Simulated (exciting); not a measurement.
Consider MgI2, space group P-3m1.

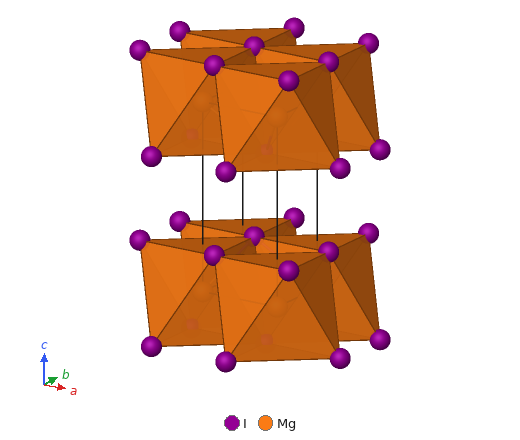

The structure (iodine purple, magnesium orange). Some periodic images of atoms are drawn too.

```cif
data_structure
_symmetry_space_group_name_H-M 'P 1'
_symmetry_Int_Tables_number 1
_cell_length_a 4.1400
_cell_length_b 4.1400
_cell_length_c 6.8800
_cell_angle_alpha 90.000
_cell_angle_beta 90.000
_cell_angle_gamma 120.000
_cell_volume 102.12
loop_
_atom_site_label
_atom_site_type_symbol
_atom_site_fract_x
_atom_site_fract_y
_atom_site_fract_z
_atom_site_occupancy
I1 I 0.66667 0.33333 0.75000 1
I2 I 0.33333 0.66667 0.25000 1
Mg3 Mg 0.00000 0.00000 0.00000 1
```

Absorber: atom 3, with 6 I at 2.94 Å (octahedral, site symmetry -3m). Method: exciting, all-electron LAPW+lo, PBE, exchange and screened direct term (singlet BSE), 4×4×2 shifted k points, 35 conduction bands, |G+q| up to 3 bohr⁻¹, full RPA screening with nempty = 65, Lorentzian half width 0.45 eV.

The database entry behind the starting cell has ideal inner coordinates that were not refined, so it need not match the best structure at ambient conditions.

**Question.** Predict the Mg K near-edge structure at this level.

Bound core exciton? Undecided on this mesh: the first bright state (over 5 % of the brightest) lies at -0.38 eV from the Kohn–Sham onset; weaker or dark states reach down to -2.81 eV. Maxima (height): 0.2 eV (1.00) and 6.8 eV (0.18).

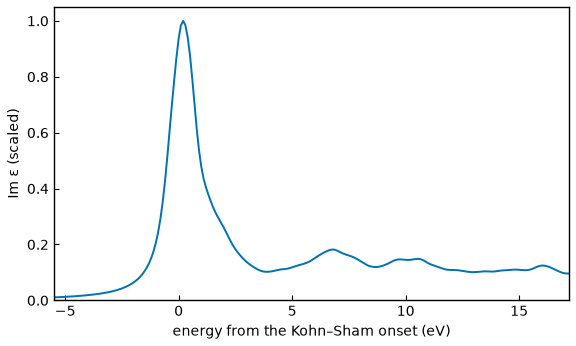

Energy from the Kohn–Sham onset, core level to the lowest empty state found on the meshes used; Im ε in relative units.

Binding energies aren't converged on 32 k points, and fine structure above the first lines is partly noise of the mesh. The kernel cutoff is low for a compact core orbital, so the effect of exchange is a lower bound. The zero comes from the unshifted 4×4×2 ground-state mesh; it is exact only where the band minimum lies on that mesh. The structure is a published determination, not relaxed.

Wall times in the study that this comes from, which may hold more runs than are used here (exciting, PBE, LAPW, MgI2, 3 atoms, k-mesh 4×4×2), all on 2 MPI ranks of Arm Neoverse V2, shared host:

| run | empty bands | runs | wall time |
| --- | --- | --- | --- |
| SCF | – | 2 | 24 s each |
| core-level BSE | 35 | 1 | 18 min |

Each time is that of one step. Some steps read the files of earlier runs, which need not all be listed here.

[Banner, clock and machine lines of the logs are left out without a mark of their own.]

[Logs are printed without paths, hosts, clocks, repeated set-up lines and the standing remarks that a program may print on its own settings, such as how far it seeks lower states.]

[Hosts, paths, dates, database ids (printed as entryN), source tags and the programs' standing remarks are cut or masked in the printed files.]
